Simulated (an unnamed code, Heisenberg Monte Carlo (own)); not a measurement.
## From J_ij to an ordering temperature, by hand: KRuF6

The couplings of KRuF6 come from one DFT run. What ordering temperature do they give in mean field, and can the program's values be reproduced by hand?

Program: the unnamed code. Level of theory: PBEsol; plane-wave spin-polarised DFT, collinear, default PAW files, exchange couplings from one run's states. Results are calculated unless marked as measured.

In doubt: couplings from runs with rigid moments are approximate, which bears on exchange couplings and what follows from them.

## (1) The starting structure

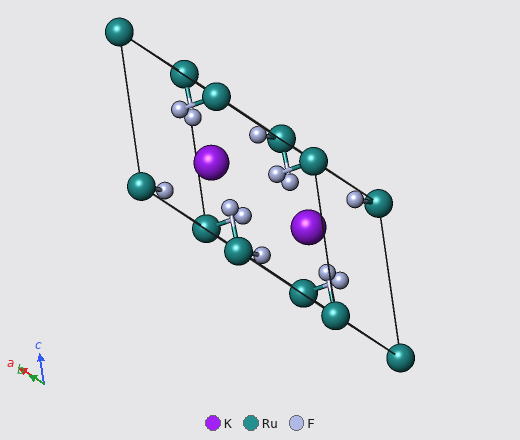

The cell as given, from a free direction (potassium purple, ruthenium teal, fluorine light blue). Bonds to atoms that aren't drawn are left out. Some periodic images of atoms are drawn too.

## (2) The couplings

Input file input.yaml:

```yaml
crystal:
  lattice:
    - [7.4862198488, 4.3221710448, 4.8679808618]
    - [0.0, 4.3221710448, 4.8679808618]
    - [3.7431099244, -2.1610855225, 4.8679808618]
  atoms:
    - { symbol: K, position: [0.75, 0.5, 0.5] }
    - { symbol: K, position: [0.25, 0.5, 0.5] }
    - { symbol: Ru, position: [0.0, 0.0, 0.0], spin: 1.5 }
    - { symbol: Ru, position: [0.5, 0.0, 0.0], spin: -1.5 }
    - { symbol: F, position: [0.540461635, 0.2682843, 0.91907673] }
    - { symbol: F, position: [0.040461635, 0.2682843, 0.91907673] }
    - { symbol: F, position: [0.540461635, 0.91907673, 0.2682843] }
    - { symbol: F, position: [0.040461635, 0.91907673, 0.2682843] }
    - { symbol: F, position: [0.959538365, 0.08092327, 0.7317157] }
    - { symbol: F, position: [0.459538365, 0.08092327, 0.7317157] }
    - { symbol: F, position: [0.959538365, 0.7317157, 0.08092327] }
    - { symbol: F, position: [0.459538365, 0.7317157, 0.08092327] }
    - { symbol: F, position: [0.308745935, 0.7317157, 0.7317157] }
    - { symbol: F, position: [0.808745935, 0.7317157, 0.7317157] }
    - { symbol: F, position: [0.191254065, 0.2682843, 0.2682843] }
    - { symbol: F, position: [0.691254065, 0.2682843, 0.2682843] }
magnetization:
  spin_polarized: true
kpoints:
  mp_grid: { grid: [3, 6, 6] }
  band_path:
    path:
      - [0.0, 0.0, 0.0]
      - [0.5, 0.5, 0.5]
      - [0.5, 0.2980544315, 0.7019455685]
      - [-0.096108863, -0.2980544315, 0.5]
      - [0.5, 0.0, 0.5]
      - [0.0, 0.0, 0.0]
      - [0.0, -0.3990272157, 0.3990272158]
    npoints: 11
hamiltonian:
  xc: pbesol
scf:
  occupations: { method: fermi_dirac, width: 0.02 }
  lower_state_search: "off"
output:
  write_bands: true
  eigenstates:
    nscf_kmesh: { grid: [3, 6, 6] }
    top_band: c134
    exchange_couplings: { magnetic: [{ species: Ru }] }
checkpoint:
  read: ground.run
```

Launch:

```bash
$ dft run input.yaml --threads 4 --pin off --max-ram 8192MiB --backend cpu --events-out ev --progress --plain --runs-dir out
```

Numbers of over 12 decimals in the logs are rounded to 6 here.

The program printed:

```text
[...]
k-point 0 ↑: bands = [... 63 lower, 1.0860, 2.4948, 2.5538, 2.5538, 3.9534, 4.0018, 4.0018, 6.2143, ... 14 higher]
  k-point 1 ↑: bands = [... 63 lower, 1.0438, 2.4996, 2.5536, 2.5609, 3.9557, 3.9912, 4.0093, 6.2303, ... 14 higher]
  k-point 2 ↑: bands = [... 63 lower, 0.9262, 2.5005, 2.5277, 2.5716, 3.9574, 3.9715, 4.0221, 6.2605, ... 14 higher]
  k-point 15 ↓: bands = [... 63 lower, 0.8814, 2.5089, 2.5573, 2.5756, 3.9576, 4.0001, 4.0033, 6.2898, ... 14 higher]
[key lines of the parts left out:]
SCF converged after 3 iterations
Magnetization: 0.0000 μB (67.0000 up, 67.0000 down)
Free energy (F): -24270.910826 eV
Fermi energy:    3.264027 eV
```

Elapsed: 2.3 min, on 4 threads of AMD EPYC 9R14 (Zen 4), shared host; peak memory 2.1 GiB.

This run about the antiferromagnetic state, at constrained moments, gave the couplings below. The convention is E = −Σ J_ij e_i·e_j over ordered pairs of unit vectors, so every pair counts twice and J > 0 favours parallel moments. The Ru atoms that carry the moments see the same couplings, so one of them stands for all; s is +1 for neighbours whose moment is parallel in this state and −1 for opposed ones.

```tsv
distance (Å)	neighbours z	s	J (meV)
4.96	6	-1	-0.606
6.51	6	+1	0.00132
```

Shells beyond 6.51 Å are left out: from this cut on the running sum stays, over the next shells, within 2.5 % of the sum out to 10.7 Å, so closeness to the program's value is partly built in; the exercise shows the formula.

## (3) The molecular field

Replace the neighbours of one spin by their thermal mean, ⟨e_j⟩ = s_j m ẑ. Since each pair enters the energy twice, the spin feels E = −h e_z with h = 2 J₀ m and J₀ = Σ z s J. A classical unit vector in this field has m = L(h/k_BT), and the Langevin function starts as L(x) ≈ x/3. A solution with m ≠ 0 first appears where 2 J₀/(3 k_BT) = 1.

| distance (Å) | z × s × J | term (meV) | running J₀ (meV) | 2 J₀/3k_B (K) |
| --- | --- | --- | --- | --- |
| 4.96 | 6 × (-1) × (-0.606) | 3.64 | 3.64 | 28.1 |
| 6.51 | 6 × (+1) × (0.00132) | 0.00792 | 3.64 | 28.2 |

With k_B = 0.08617 meV/K: T = 2 × 3.644 / (3 × 0.08617) = 28.2 K. The program, summing all shells, gives 28.2 K.

## (4) A check against total energies

The energy of a collinear order is −Σ z s J a spin, with the signs s of that order. Summed by program over every pair out to 10.7 Å, against the free energies of self-consistent runs at a smearing of 0.02 eV (meV a magnetic atom, above «antiferro q=(1/2,1/2,1/2) +−»; q in fractions of the reciprocal vectors of the smallest cell):

| typed order | from the couplings | self-consistent | largest moment (μB) |
| --- | --- | --- | --- |
| antiferro q=(0,1/2,1/2) +− | 2.45 | 2.47 | 1.52 |
| antiferro q=(0,0,1/2) +− | 4.82 | 4.84 | 1.52 |
| ferro + | 7.33 | 7.41 | 1.53 |

## (5) Outcome

| Property | Result |
| --- | --- |
| J₀ from the table | 3.64 meV |
| mean-field temperature by hand | 28.2 K |
| mean-field temperature of the program | 28.2 K |

In words: The table gives J₀ = 3.64 meV and a mean-field temperature of 28.2 K, 0.043 % from the program's value. Summed by distance, the neighbours at 4.96 Å support the order most, with 3.64 meV. The couplings miss the energies of the other orders by up to 1 %; leaving out the last 1 Å of pairs moves the sums by under 0.01 meV. Fluctuations lower the estimate: 18.7 K by Tyablikov, 19.4 K by Monte Carlo (own code), smoothed heat-capacity peak and 21.1 K by its susceptibility peak, against 28.2 K in mean field.

To bear in mind: In sibling runs with other settings (the kind of rotation and the Hubbard U; 6 of 6 at rigid moments) the mean-field temperature, where this order stays the lowest by its couplings, runs from 20.2 to 30.2 K. This exercise is set only for crystals whose listed pairs give the program's mean-field value within 4 %, so that agreement is no test of the method. Temperatures are for classical spins of fixed length. The cell is a computed entry of a database, at its computed volume; whether it is the phase that this substance takes at low temperature was not checked, so the results belong to this structure alone. The self-consistent state leaves out spin–orbit coupling, though moments sit on 4d or 5d atoms. The program's own search for lower states was off in the run that this rests on.

[Logs and program files are shortened in this print: banners, set-up blocks, solver, clock and traceback lines can be left out without a mark of their own.]

[Logs are printed without paths, hosts, clocks, repeated set-up lines and the standing remarks that a program may print on its own settings, such as how far it seeks lower states.]

[Hosts, paths, dates, database ids (printed as entryN), source tags and the programs' standing remarks are cut or masked in the printed files.]

[Where a cell is said to come from a database of computed structures, the database is the Materials Project.]
